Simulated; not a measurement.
# Single-point calculation of Ga₂O₃

System: Ga₂O₃ (C2/m, 10 atoms in the cell).
Method: DFT PBE, scalar-relativistic, plane waves, PAW, no spin polarisation.

The structure derives from a Materials Project entry. Figures and captions count atoms from 1; the log counts them from 0 in places.

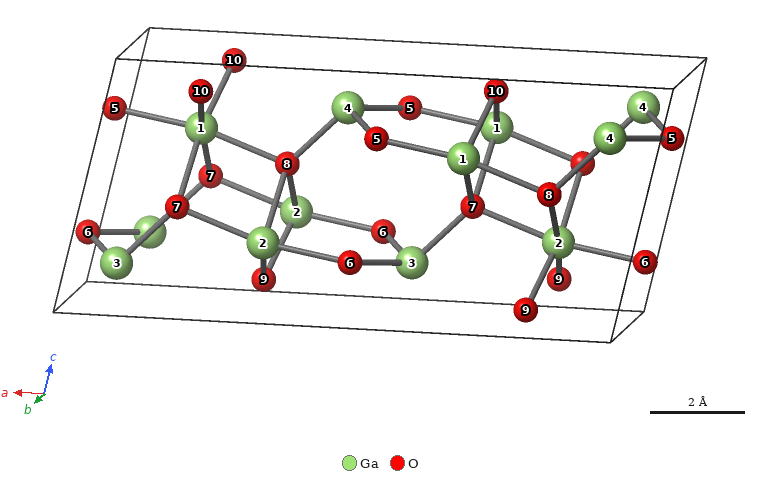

Fig. 1: The structure (ball-and-stick view of the cell 2 times as large as that of the calculation, set on its symmetry axes, seen at an oblique angle; atoms are numbered from 1 in the order of the input).

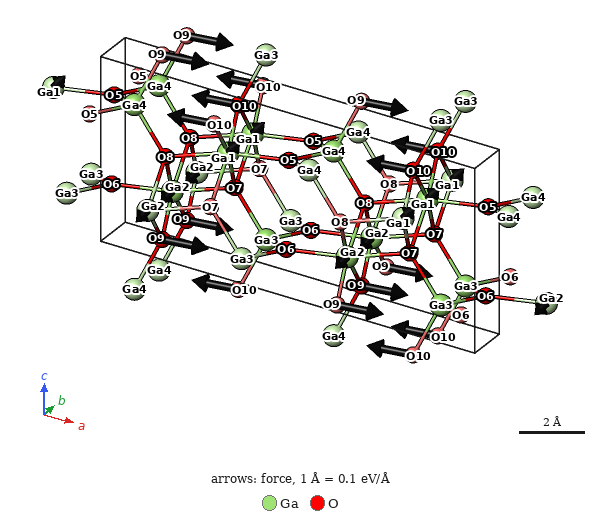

Fig. 2: Forces on the atoms as black arrows (ball-and-stick view of the cell 2 times as large as that of the calculation, set on its symmetry axes, seen slightly off an axis; neighbours outside the cell are drawn fainter; atoms are numbered from 1 in the order of the input). The largest act on O9, O10 (0.15 eV/Å); Ga1, Ga2 (0.06 eV/Å). The geometry is not a stationary point of this energy.

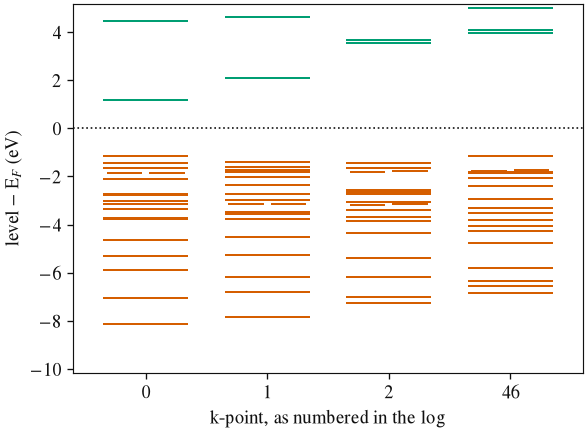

Fig. 3: Kohn–Sham levels near the Fermi level (dotted) at the few k-points that the log prints; levels within 0.02 eV of each other stand side by side. Among these points the highest filled and lowest empty levels are 2.31 eV apart, which is the gap on the mesh.

The input that produced these results follows, with the program's output.

**Input**
```yaml
crystal:
  lattice:
    - [6.14023671, -1.52378368, 0.0]
    - [6.14023671, 1.52378368, 0.0]
    - [-1.38413089, 0.0, 5.65034886]
  atoms:
    - { symbol: Ga, position: [0.3411617, 0.3411617, 0.68526966] }
    - { symbol: Ga, position: [0.6588383, 0.6588383, 0.31473034] }
    - { symbol: Ga, position: [0.9095256, 0.9095256, 0.205214] }
    - { symbol: Ga, position: [0.0904744, 0.0904744, 0.794786] }
    - { symbol: O, position: [0.50353087, 0.50353087, 0.74333591] }
    - { symbol: O, position: [0.49646913, 0.49646913, 0.25666409] }
    - { symbol: O, position: [0.82662894, 0.82662894, 0.43676984] }
    - { symbol: O, position: [0.17337106, 0.17337106, 0.56323016] }
    - { symbol: O, position: [0.16450498, 0.16450498, 0.10915408] }
    - { symbol: O, position: [0.83549502, 0.83549502, 0.89084592] }
basis:
  ecutwfc: 420
kpoints:
  mp_grid: { grid: [6, 6, 4] }
hamiltonian:
  xc: pbe
scf:
  occupations: { method: gaussian, width: 0.1 }
output:
  forces: true
  stress: true
  eigenvalues: true
```

Run as:
```bash
dft run input.yaml --threads 4 --pin off --max-ram 8192MiB --backend cpu --events-out ev --progress --plain --runs-dir out
```

**Output**
```
basis.fft_grid_basis auto: the FFT boxes are laid along the combinations [[1, -1, 0], [0, 1, 0], [0, 0, 1]] of the cell's own vectors, 3.048, 6.326 and 5.817 Å long. The dense box has 24×45×40 points. Along the cell's own vectors, as sized, it would have 45×45×40, 1.88 times as many. Of the 4 symmetry operations that the crystal satisfies within crystal.symmetry.tolerance (time reversal apart; of a slab, those that keep its plane) the dense box along the cell's own vectors carries 4, and the one as laid loses 2 of those. basis.fft_grid_basis: typed keeps the cell's own vectors: state it where this run's energies or levels are differenced outside the engine with another run's, or held beside a run that keeps those vectors.
Engine: dft, aarch64-unknown-linux-gnu
Pseudopotentials: kind: paw
Pseudopotential: Ga, paw, valence charge 13, recommended cutoff 420 eV (normal), Ga.paw
Pseudopotential: O, paw, valence charge 6, recommended cutoff 420 eV (normal), O.paw
Functional definition: PBE
  parameter kappa = 0.804
  parameter beta = 0.06672455060314922
  exchange = pbe_x(kappa = kappa, mu = beta*pi^2/3)
  correlation = pbe_c(beta = beta)
Crystal: 10 atoms, lattice volume = 105.734 Å³
Basis set: ecut = 420 eV, 2047 PW (Γ), FFT grids on a1−a2, a2, a3, exchange–correlation on 48×90×80 points (8 copies of the dense FFT grid, shifted against one another)
Bands: 54, of which v1, the nominal top of the filled ones, is band 44 counted from 1 (43 counted from 0)
Symmetry: 4 space group operations
Space group: C2/m (ITA 12), of the structure as read, at distance tolerance 4.7e-5 Å
k-points: 47 of 144
Non-local potential: Ga, projectors of the file, l = 0: 2, l = 1: 2, l = 2: 3, l = 3: 1
Non-local potential: O, projectors of the file, l = 0: 2, l = 1: 2, l = 2: 1
PAW form: soft (Blöchl's): semilocal exchange-correlation on the pseudo side does not see the compensation charge
PAW one-centre angular grid: Ga, 590 points (default); XC on 64 Gauss nodes
PAW one-centre angular grid: O, 110 points (default); XC on 64 Gauss nodes
Initial density: superposition of atomic densities (neutral atoms: chi_scale 0, normalization atom), corrected by the library's trained network
Initial wavefunctions: pseudopotential atomic-orbital guess
Functional: x = pbe(κ = 0.804, μ = 0.2195149727645171), c = pbe(β = 0.06672455060314922)
SCF iter   1: F=—  HF=-18540.038535 eV  |F-HF|=—  |Δ(HF+E_count)|=         —  Δρ=1.11e-3  dr2=4.15e-4  ethr=1.77e-3  ⟨swp⟩=5.8  Hψ=9217  notcnv=0  defer=23
preconditioner: auto → Resta (q_TF=auto, 2.646 Å⁻¹)  ε∞=4.7  [insulator: Δε(μ)=2.312 eV  Ē_g=17.728 eV  σ=0.100 eV  W_gap=1.00  n_scr=34 (ndim 8)  ℏωp=33.9 eV  f_vac=0.015  D(μ)=0.00/eV (n_scr^D=0)  ε∞_Penn≈4.7]
SCF iter   2: F=—  HF=-18540.039563 eV  |F-HF|=—  |Δ(HF+E_count)|=   1.03e-3  Δρ=5.88e-4  dr2=1.32e-4  ethr=4.72e-7  ⟨swp⟩=2.8  Hψ=5260  notcnv=0  defer=36
SCF iter   3: F=—  HF=-18540.040007 eV  |F-HF|=—  |Δ(HF+E_count)|=   4.44e-4  Δρ=2.16e-4  dr2=3.54e-5  ethr=1.50e-7  ⟨swp⟩=2.0  Hψ=4416  notcnv=0  defer=1
automatic band count: iteration 3 solves 52 bands in place of 54: the levels show a gap, and the empty bands left out lie too high to hold charge; the band table lists the bands solved (type scf.n_extra_bands for more)
SCF iter   4: F=—  HF=-18540.040112 eV  |F-HF|=—  |Δ(HF+E_count)|=   1.04e-4  Δρ=6.15e-5  dr2=3.55e-6  ethr=4.02e-8  ⟨swp⟩=2.0  Hψ=4134  notcnv=0  defer=1
SCF iter   5: F=—  HF=-18540.040115 eV  |F-HF|=—  |Δ(HF+E_count)|=   2.70e-6  Δρ=2.75e-5  dr2=7.95e-7  ethr=4.03e-9  ⟨swp⟩=2.0  Hψ=3410  notcnv=0  defer=1
SCF iter   6: F=—  HF=-18540.040115 eV  |F-HF|=—  |Δ(HF+E_count)|=   4.24e-7  Δρ=1.49e-5  dr2=1.76e-7  ethr=9.04e-10  ⟨swp⟩=2.0  Hψ=4382  notcnv=0  defer=1
SCF iter   7: F=-18540.040115 eV  HF=-18540.040115 eV  |F-HF|=7.93e-9  |Δ(HF+E_count)|=   3.27e-8  Δρ=3.86e-6  dr2=1.00e-8  ethr=1.14e-10  ⟨swp⟩=6.7  Hψ=9425  notcnv=0
SCF 1 converged in 7 iterations: F = -18540.040115 eV  dr2 = 1.00e-8
  greatest PAW one-centre occupation: 0.998 electrons in one spin orbital (limit 2), on the Ga atom at site 1 (counted from 0), in its partial waves of l = 2
SCF converged after 7 iterations
Free energy (F): -18540.040115 eV
Harris-Foulkes:  -18540.040115 eV  (|F-HF|=7.93e-9)
Internal energy: -18540.040115 eV  (E = F + TS)
E sigma→0 (E₀):  -18540.040115 eV
Fermi energy:    9.211587 eV
--- Per-component energies (eV) ---
  E_band       = -104.065893
  E_kinetic    = 1520.483755
  E_local      = -9133.621479  (includes V_loc(G=0)·N_el)
  E_nonlocal   = 2021.305304
  E_hartree    = 4100.831433
  E_xc         = -712.651449
  E_vxc        = -790.451083  (∫ρ·V_xc dr)
  E_paw        = -8942.494920  (= ΣΔE_a)
  E_vpaw       = -1923.461539  (= ΣTr[D̂ρ^β])
  E_aug_tail   = 0.014347  (compensation charges beyond the density's cutoff)
  E_ewald      = -7393.907106
  E_smearing   = -0.000000  (= −TS)
  E_closure    = 0.000000  (closes the sum)
  Σ components = -18540.040115   (vs F -18540.040115, Δ=0.00e0)
--- Forces (eV/Å), atoms counted from 1 ---
  atom   1  Ga     0.02825263    -0.00000000     0.04805172
  atom   2  Ga    -0.02825263     0.00000000    -0.04805172
  atom   3  Ga     0.02058814     0.00000000    -0.01977864
  atom   4  Ga    -0.02058814    -0.00000000     0.01977864
  atom   5  O     -0.00444885     0.00000000    -0.02235576
  atom   6  O      0.00444885     0.00000000     0.02235576
  atom   7  O      0.01187640    -0.00000000     0.01612995
  atom   8  O     -0.01187640     0.00000000    -0.01612995
  atom   9  O      0.15170127    -0.00000000     0.01430717
  atom  10  O     -0.15170127     0.00000000    -0.01430717
  max |Σ_I F_I| component: 0.00e0 eV/Å
--- Stress (GPa, compression-positive) ---
        6.644928       0.000000       0.120243
        0.000000       6.993935      -0.000000
        0.120240      -0.000000       6.588074
  P = ⅓ Tr σ = 6.7423 GPa (67.423 kbar)
--- Band table (eV; the first three rows and the last of 47) ---
  k-point 0: bands = ["-10.8062", "-9.6458", "-9.6335", "-9.5342", "-9.0629", "-9.0476", "-4.9003", "-4.8631", "-4.8580", "-4.8087", "-4.6921", "-4.6873", "-4.6757", "-4.6699", "-4.6154", "-4.4893", "-4.4859", "-4.4793", "-4.4469", "-4.4396", "-4.4179", "-4.4117", "-4.3627", "-4.2699", "-4.1201", "-4.0728", "1.0832", "2.1503", "3.3077", "3.9166", "4.5706", "5.4349", "5.5053", "5.8541", "6.0815", "6.1991", "6.4275", "6.4722", "7.1126", "7.3712", "7.3736", "7.5772", "7.7739", "8.0419", "10.3674", "13.6835", "14.7260", "14.7621", "15.8062", "16.7347", "17.3708", "17.4962"]
  k-point 1: bands = ["-10.7018", "-9.8436", "-9.6381", "-9.4520", "-9.1259", "-9.0052", "-4.8836", "-4.8651", "-4.8596", "-4.8054", "-4.7762", "-4.7090", "-4.6711", "-4.6478", "-4.6074", "-4.5067", "-4.4999", "-4.4854", "-4.4849", "-4.4305", "-4.4159", "-4.3903", "-4.3609", "-4.2340", "-4.2238", "-3.8910", "1.3537", "2.4231", "3.0148", "3.9373", "4.7115", "5.4358", "5.6501", "5.7345", "6.0524", "6.0628", "6.2300", "6.4686", "6.8500", "7.1728", "7.3899", "7.4913", "7.6002", "7.7977", "11.3060", "13.8470", "14.4826", "14.9555", "15.6433", "16.5467", "17.3424", "17.8213"]
  k-point 2: bands = ["-10.5412", "-10.0637", "-9.6449", "-9.3929", "-9.1505", "-9.0093", "-4.8663", "-4.8617", "-4.8529", "-4.8402", "-4.7833", "-4.7733", "-4.6505", "-4.6167", "-4.6115", "-4.5312", "-4.5295", "-4.4983", "-4.4626", "-4.4558", "-4.4142", "-4.3595", "-4.3564", "-4.2784", "-4.1986", "-3.7916", "1.9672", "2.1922", "3.0524", "3.8040", "4.8427", "5.3724", "5.5390", "5.8303", "6.0447", "6.0576", "6.1616", "6.4933", "6.5449", "6.6535", "7.4045", "7.4194", "7.5571", "7.7617", "12.7350", "12.8824", "14.7037", "15.2069", "15.7902", "15.8612", "17.8818", "17.9425"]
  k-point 46: bands = ["-10.4118", "-9.9849", "-9.8134", "-9.4817", "-9.2187", "-8.9402", "-4.8816", "-4.8712", "-4.8697", "-4.8529", "-4.8020", "-4.7999", "-4.6765", "-4.6432", "-4.6183", "-4.6140", "-4.5312", "-4.5281", "-4.4806", "-4.4766", "-4.4123", "-4.3995", "-4.3577", "-4.3229", "-3.8218", "-3.6462", "2.3845", "2.6548", "2.8603", "3.4069", "4.4521", "4.9260", "5.1509", "5.3965", "5.6815", "5.9149", "6.2627", "6.8233", "7.1644", "7.3426", "7.4160", "7.4435", "7.4614", "8.0553", "13.1533", "13.2979", "14.2029", "14.5223", "15.0398", "15.6735", "17.7767", "18.2171"]
```

**Results in brief**

| quantity | value |
| --- | --- |
| outcome | converged |
| space group (tolerance 0.01 Å) | C2/m (12) |
| electrons treated | 88 |
| free energy | −18540.0401 eV |
| Fermi energy | 9.212 eV |
| gap on the k-point mesh | 2.31 eV |
| pressure | 6.74 GPa |
| largest force (length of the vector) | 0.152 eV/Å |
| hardware | 4 threads of Arm Neoverse V1, 24 GiB of memory available, shared host |
| wall time | 4.1 s (CPU time 16 s) |
| peak memory | 0.55 GiB |

**Notes**

The cell is under a pressure of 6.7 GPa at this level, so it is not at its equilibrium volume.
